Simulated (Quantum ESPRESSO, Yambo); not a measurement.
**Si3NiP4 (I-42m): G0W0 in Yambo against the bands**

Wanted: the cheapest bands that holds the gap of Si3NiP4 (I-42m).

Program: Yambo 5.3.0. Level of theory: LDA and many-body steps on it, plane waves. Results are calculated unless marked as measured.

### 1. The starting structure

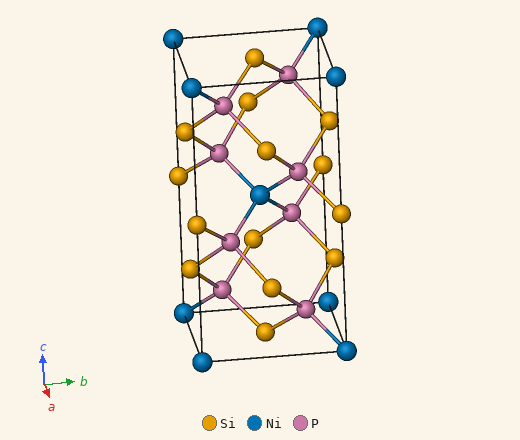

Start, viewed slightly off an axis; silicon orange, nickel blue, phosphorus pink. This picture shows the conventional cell, with its axes. Bonds to atoms that aren't drawn are left out. Some periodic images of atoms are drawn too.

Structure file:

```cif
data_structure
_symmetry_space_group_name_H-M 'P 1'
_symmetry_Int_Tables_number 1
_cell_length_a 6.3319
_cell_length_b 6.3319
_cell_length_c 6.3319
_cell_angle_alpha 131.911
_cell_angle_beta 131.911
_cell_angle_gamma 70.370
_cell_volume 137.78
loop_
_atom_site_label
_atom_site_type_symbol
_atom_site_fract_x
_atom_site_fract_y
_atom_site_fract_z
_atom_site_occupancy
Si1 Si 0.50000 0.50000 0.00000 1
Si2 Si 0.25000 0.75000 0.50000 1
Si3 Si 0.75000 0.25000 0.50000 1
Ni4 Ni 0.00000 0.00000 0.00000 1
P5 P 0.63860 0.12420 0.00000 1
P6 P 0.87580 0.87580 0.51440 1
P7 P 0.12420 0.63860 0.00000 1
P8 P 0.36140 0.36140 0.48560 1
```

The cell and positions come from the Crystallography Open Database and are kept as given unless a step says otherwise.

### 2. 40 bands

This step: Yambo 5.3.0; G0W0 on LDA, plane waves, norm-conserving pseudopotentials.

Now the one-shot GW correction: screening in the RPA, then the self-energy of the levels asked for.

Input file gw1.in:

```
HF_and_locXC
gw0
dyson
ppa
em1d
rim_cut
RandQpts= 1000000
RandGvec= 1 RL
EXXRLvcs= 90 Ry
VXCRLvcs= 360 Ry
Chimod= "HARTREE"
% BndsRnXp
 1 | 40 |
%
NGsBlkXp= 5.5 Ry
% LongDrXp
 1 | 1 | 1 |
%
% GbndRnge
 1 | 40 |
%
DysSolver= "n"
ExtendOut
PPAPntXp= 27.21138 eV
% QPkrange
 1 | 1 | 24 | 27 |
 13 | 13 | 24 | 27 |
%
```

On the command line:

```
$ OMP_NUM_THREADS=2 mpirun -n 4 yambo -F gw1.in -J gw1 -C gw1 > gw1.log
```

The program printed:

```text
 Yambo, version 5.3.0

 [02] CORE Variables Setup
 =========================

  [... cell, symmetries and grids as in the set-up ...]

  [02.05] Energies & Occupations
  ==============================

  [X] === General ===
  [X] Electronic Temperature                        :  0.000000  0.000000 [eV K]
  [X] Bosonic    Temperature                        :  0.000000  0.000000 [eV K]
  [X] Finite Temperature mode                       : no
  [X] El. density                                   :  0.36291E+24 [cm-3]
  [X] Fermi Level                                   :  8.628615 [eV]

  [X] === Gaps and Widths ===
  [X] Conduction Band Min                           :  0.299876 [eV]
  [X] Valence Band Max                              :  0.000000 [eV]
  [X] Filled Bands                                  :  25
  [X] Empty Bands                                   :   26  292
  [X] Direct Gap                                    :  0.500694 [eV]
  [X] Direct Gap localized at k                     :  1
  [X] Indirect Gap                                  :  0.299876 [eV]
  [X] Indirect Gap between kpts                     :   1  13
  [X] Last valence band width                       :  0.934532 [eV]
  [X] 1st conduction band width                     :  1.433728 [eV]

 [03] Transferred momenta grid and indexing
 ==========================================

 IBZ Q-points                                      :  13
 BZ  Q-points                                      :   64

 K/Q-points units:
 rlu = crystal or reduced units; cc = cartesian coordinates; iku = interal k-units

 Q [ 1]         [rlu]:  0.000000  0.000000  0.000000
 Q [ 2]         [rlu]: -0.14272E-16 -0.32589E-16  0.25000
 Q [ 3]         [rlu]:  0.28545E-16  0.65179E-16 -0.50000
 Q [ 4]         [rlu]:  0.84324E-16  0.25000     -0.42691E-16
 Q [ 5]         [rlu]:  0.55002E-16  0.25000      0.25000
 Q [ 6]         [rlu]: -0.16865E-15 -0.50000      0.85382E-16
 Q [ 7]         [rlu]: -0.19640E-15 -0.50000      0.25000
 Q [ 8]         [rlu]:  0.250000  0.250000  0.250000
 Q [ 9]         [rlu]:  0.250000  0.250000 -0.250000
 Q [10]         [rlu]:  0.250000  0.500000 -0.500000
 Q [11]         [rlu]:  0.250000 -0.250000  0.250000
 Q [12]         [rlu]:  0.250000  0.750000 -0.500000
 Q [13]         [rlu]:  0.500000  0.500000 -0.500000

 [04] Coloumb potential Random Integration (RIM)
 ===============================================

  [04.01] RIM initialization
  ==========================

  * Diagonal components only detected *

  8 x (sBL volume)        :  0.033349 [a.u.]
  sBZ random points       :  1000000
  Points outside the sBZ  :   7980836
  RL volume               :  0.266788 [a.u.]
  Integrated volume       :  0.267429 [a.u.]

  [04.02] RIM integrals
  =====================

  Gamma point sphere radius             :  0.058386 [a.u.]
  Points outside the sphere             :   800445
  [Int_sBZ(q=0) 1/q^2]*(Vol_sBZ)^(-1/3) =:  7.744400
                                 should be <:  7.795600

  Summary of Coulomb integrals for non-metallic bands |Q|[au] RIM/Bare

  Q [1] 0.100000E-4 0.993432 * Q [9] 0.160624 1.018497
  Q [4] 0.180007 1.073074 * Q [2] 0.227826 1.072757
  Q [7] 0.278756 1.032703 * Q [10] 0.289832 1.017420
  Q [13] 0.321248 1.007009 * Q [11] 0.322195 1.029883
  Q [6] 0.360013 1.020963 * Q [5] 0.369069 1.023775
  Q [12] 0.393834 1.010878 * Q [3] 0.455652 1.017259
  Q [8] 0.483134 1.014294

 [05] Dipoles
 ============

  [05.01] Setup: observables and procedures
  =========================================

  [WARNING] [x,Vnl] slows the Dipoles computation. To neglect it rename the ns.kb_pp file

 [06] Dynamic Dielectric Matrix (PPA)
 ====================================

 [WR./gw1//ndb.pp]---------------------------------------------------------------
  Brillouin Zone Q/K grids (IBZ/BZ)                :   13   64   13   64
  RL vectors                                       :  17597 [WF]
  Coulomb cutoff potential                         : none
  Electronic Temperature                           :  0.000000 [K]
[...]
wavefunctions                                    : Slater exchange(X)+Perdew & Wang(C)
  Global Gauge                                     : length
  X matrix size                                    :  243
  X band range                                     :    1   40
  X e/h energy range                               : -1.000000 -1.000000 [eV]
  X Time ordering                                  : R
  X Hxc Kernel                                     : HARTREE
  X Drude frequency                                :  0.000000  0.000000
  X poles                                          :  100.0000 [o/o]
  RL vectors in the sum                            :  17597
  [r,Vnl] included                                 : yes
  Field direction                                  :  0.577350E-5  0.577350E-5  0.577350E-5
  BZ energy Double Grid                            : no
  BZ energy DbGd points                            : 0
  BZ Q point size factor                           : -1.000000
  X Optical Averaged directions                    : none

 [07] Local Exchange-Correlation + Non-Local Fock
 ================================================

 [VXC] Plane waves :  107243
 [EXS] Plane waves :  13417

 QP @ state[ 1 ] K range:  1  1
 QP @ state[ 1 ] b range:  24  27
 QP @ state[ 2 ] K range:  13  13
 QP @ state[ 2 ] b range:  24  27

 [xc] Functional : Slater exchange(X)+Perdew & Wang(C)
 [xc] LIBXC used to calculate xc functional
  PP Number of Atomic Species                      :  3
  NLCC RL compoments                               :  107243
  PP Number of Atomic Species                      :  3
  NLCC RL compoments                               :  107243

 [xc] E_xc :  -26.40035 [Ha]
      E_xc :  -52.80070 [Ry]

  Local XC kind (lXC) : Slater exchange(X)+Perdew & Wang(C)
  Non-Local XC kind (nlXC) : Hartree-Fock

  Corrections @ K [1] :  [eV]
 <24|nlXC|24> = -20.65664  0.49052E-17 <24|lXC|24> = -18.21105 -0.47204E-16
 <25|nlXC|25> = -20.65660 -0.63161E-17 <25|lXC|25> = -18.21105  0.18882E-15
 <26|nlXC|26> = -15.77672  0.10852E-17 <26|lXC|26> = -17.47152  0.75527E-15
 <27|nlXC|27> = -10.30010  0.27246E-18 <27|lXC|27> = -13.68769  0.37763E-15

  Corrections @ K [13] :  [eV]
 <24|nlXC|24> = -18.85377  0.34727E-18 <24|lXC|24> = -16.23389 -0.18882E-15
 <25|nlXC|25> = -26.89156 -0.24758E-17 <25|lXC|25> = -22.76025 -0.33043E-15
 <26|nlXC|26> = -7.731606  0.55814E-19 <26|lXC|26> = -11.43481 -0.41304E-16
 <27|nlXC|27> = -13.28647  0.19044E-17 <27|lXC|27> = -15.80860 -0.47204E-16

  [07.01] Hartree-Fock occupations report
  =======================================

  [Hartree-Fock] === General ===
  [Hartree-Fock] Electronic Temperature             :  0.000000  0.000000 [eV K]
  [Hartree-Fock] Bosonic    Temperature             :  0.000000  0.000000 [eV K]
  [Hartree-Fock] Finite Temperature mode            : no
  [Hartree-Fock] El. density                        :  0.36291E+24 [cm-3]
  [Hartree-Fock] Fermi Level                        :  8.628615 [eV]

  [Hartree-Fock] === Gaps and Widths ===
  [Hartree-Fock] Conduction Band Min                :  0.312421 [eV]
  [Hartree-Fock] Valence Band Max                   : -0.108007 [eV]
  [Hartree-Fock] Filled Bands                       :  25
  [Hartree-Fock] Empty Bands                        :   26  292
  [Hartree-Fock] Direct Gap                         :  0.895030 [eV]
  [Hartree-Fock] Direct Gap localized at k          :  2
  [Hartree-Fock] Indirect Gap                       :  0.420428 [eV]
  [Hartree-Fock] Indirect Gap between kpts          :   2   9
  [Hartree-Fock] Last valence band width            :  4.957838 [eV]
  [Hartree-Fock] 1st conduction band width          :  3.690657 [eV]

 [08] Dyson equation: Newton solver
 ==================================

  [08.01] G0W0 (W PPA)
  ====================

  [  GW  ] Bands range     :    1   40
  [GW/PPA] G damping       :  0.100000 [eV]

  QP @ state[ 1 ] K range:  1  1
  QP @ state[ 1 ] b range:  24  27
  QP @ state[ 2 ] K range:  13  13
  QP @ state[ 2 ] b range:  24  27

   Sc/G bands                                       :    1   40
   Sc/G damping                                     :  0.100000 ev
   Sc bands terminator                              : no
   Sx RL components                                 :  13417

   QP @ state[ 1 ] K range                          :  1  1
   QP @ state[ 1 ] b range                          :  24  27
   QP @ state[ 2 ] K range                          :  13  13
   QP @ state[ 2 ] b range                          :  24  27
   GF energies kind                                 : Slater exchange(X)+Perdew & Wang(C)
   GF WF`s kind                                     : Slater exchange(X)+Perdew & Wang(C)
   Xs energies kind                                 : Slater exchange(X)+Perdew & Wang(C)
   Xs WF`s kind                                     : Slater exchange(X)+Perdew & Wang(C)

 [11] Game Over & Game summary
```

It took 86 s on 4 MPI ranks of Arm Neoverse V2, shared host; peak memory 7 GiB; 9.8 min of CPU time.

This step gave:

- G0W0 gap on the points computed: 0.7575 eV
- starting gap on the mesh: 0.2999 eV
- k of the valence top: 0, 0, 0
- k of the conduction bottom: -0.5, -0.5, -0.5
- least direct G0W0 gap on the computed points: 0.8080 eV
- Z at the valence top: 0.7434
- Z at the conduction bottom: 0.7586

The gap on the mesh goes from 0.30 eV to 0.76 eV, a correction of +0.46 eV.

### 3. 58 bands

gw2.in, as its differences from gw1.in of step 2:

```diff
@@ -12,3 +12,3 @@
 % BndsRnXp
- 1 | 40 |
+ 1 | 58 |
 %
@@ -19,3 +19,3 @@
 % GbndRnge
- 1 | 40 |
+ 1 | 58 |
 %
```

On the command line:

```
$ OMP_NUM_THREADS=2 mpirun -n 4 yambo -F gw2.in -J gw2 -C gw2 > gw2.log
```

The program printed:

```text
 Yambo, version 5.3.0

 [02] CORE Variables Setup
 =========================

  [... cell, symmetries and grids as in the set-up ...]

  [02.05] Energies & Occupations
  ==============================

  [X] === General ===
  [X] Electronic Temperature                        :  0.000000  0.000000 [eV K]
  [X] Bosonic    Temperature                        :  0.000000  0.000000 [eV K]
  [X] Finite Temperature mode                       : no
  [X] El. density                                   :  0.36291E+24 [cm-3]
  [X] Fermi Level                                   :  8.628615 [eV]

  [X] === Gaps and Widths ===
  [X] Conduction Band Min                           :  0.299876 [eV]
  [X] Valence Band Max                              :  0.000000 [eV]
  [X] Filled Bands                                  :  25
  [X] Empty Bands                                   :   26  292
  [X] Direct Gap                                    :  0.500694 [eV]
  [X] Direct Gap localized at k                     :  1
  [X] Indirect Gap                                  :  0.299876 [eV]
  [X] Indirect Gap between kpts                     :   1  13
  [X] Last valence band width                       :  0.934532 [eV]
  [X] 1st conduction band width                     :  1.433728 [eV]

 [03] Transferred momenta grid and indexing
 ==========================================

 IBZ Q-points                                      :  13
 BZ  Q-points                                      :   64

 K/Q-points units:
 rlu = crystal or reduced units; cc = cartesian coordinates; iku = interal k-units

 Q [ 1]         [rlu]:  0.000000  0.000000  0.000000
 Q [ 2]         [rlu]: -0.14272E-16 -0.32589E-16  0.25000
 Q [ 3]         [rlu]:  0.28545E-16  0.65179E-16 -0.50000
[...]
[Hartree-Fock] Finite Temperature mode            : no
  [Hartree-Fock] El. density                        :  0.36291E+24 [cm-3]
  [Hartree-Fock] Fermi Level                        :  8.628615 [eV]

  [Hartree-Fock] === Gaps and Widths ===
  [Hartree-Fock] Conduction Band Min                :  0.312421 [eV]
  [Hartree-Fock] Valence Band Max                   : -0.108007 [eV]
  [Hartree-Fock] Filled Bands                       :  25
  [Hartree-Fock] Empty Bands                        :   26  292
  [Hartree-Fock] Direct Gap                         :  0.895030 [eV]
  [Hartree-Fock] Direct Gap localized at k          :  2
  [Hartree-Fock] Indirect Gap                       :  0.420428 [eV]
  [Hartree-Fock] Indirect Gap between kpts          :   2   9
  [Hartree-Fock] Last valence band width            :  4.957838 [eV]
  [Hartree-Fock] 1st conduction band width          :  3.690657 [eV]

 [08] Dyson equation: Newton solver
 ==================================

  [08.01] G0W0 (W PPA)
  ====================

  [  GW  ] Bands range     :    1   58
  [GW/PPA] G damping       :  0.100000 [eV]

  QP @ state[ 1 ] K range:  1  1
  QP @ state[ 1 ] b range:  24  27
  QP @ state[ 2 ] K range:  13  13
  QP @ state[ 2 ] b range:  24  27

   Sc/G bands                                       :    1   58
   Sc/G damping                                     :  0.100000 ev
   Sc bands terminator                              : no
   Sx RL components                                 :  13417

   QP @ state[ 1 ] K range                          :  1  1
   QP @ state[ 1 ] b range                          :  24  27
   QP @ state[ 2 ] K range                          :  13  13
   QP @ state[ 2 ] b range                          :  24  27
   GF energies kind                                 : Slater exchange(X)+Perdew & Wang(C)
   GF WF`s kind                                     : Slater exchange(X)+Perdew & Wang(C)
   Xs energies kind                                 : Slater exchange(X)+Perdew & Wang(C)
   Xs WF`s kind                                     : Slater exchange(X)+Perdew & Wang(C)

 [11] Game Over & Game summary
```

It took 2.5 min on 4 MPI ranks; peak memory 7 GiB.

Numbers from this step:

```
G0W0 gap on the points computed              : 0.6373 eV
starting gap on the mesh                     : 0.2999 eV
k of the valence top                         : 0, 0, 0
k of the conduction bottom                   : -0.5, -0.5, -0.5
least direct G0W0 gap on the computed points : 0.7509 eV
Z at the valence top                         : 0.7484
Z at the conduction bottom                   : 0.7882
```

Against the run before, the gap moves by −0.120 eV.

(Continued in part 2 of 2.)

[Paths, hosts, dates, memory and timing lines, banners, echoed tables and standing remarks are left out of the program output.]

[Logs are printed without paths, hosts, clocks, repeated set-up lines and the standing remarks that a program may print on its own settings, such as how far it seeks lower states.]

[Runs of the session that timed out or met a known fault of the program may be left out.]

[Hosts, paths, dates, database ids (printed as entryN), source tags and the programs' standing remarks are cut or masked in the printed files.]

[This study's Quantum ESPRESSO runs used version 7.5.]
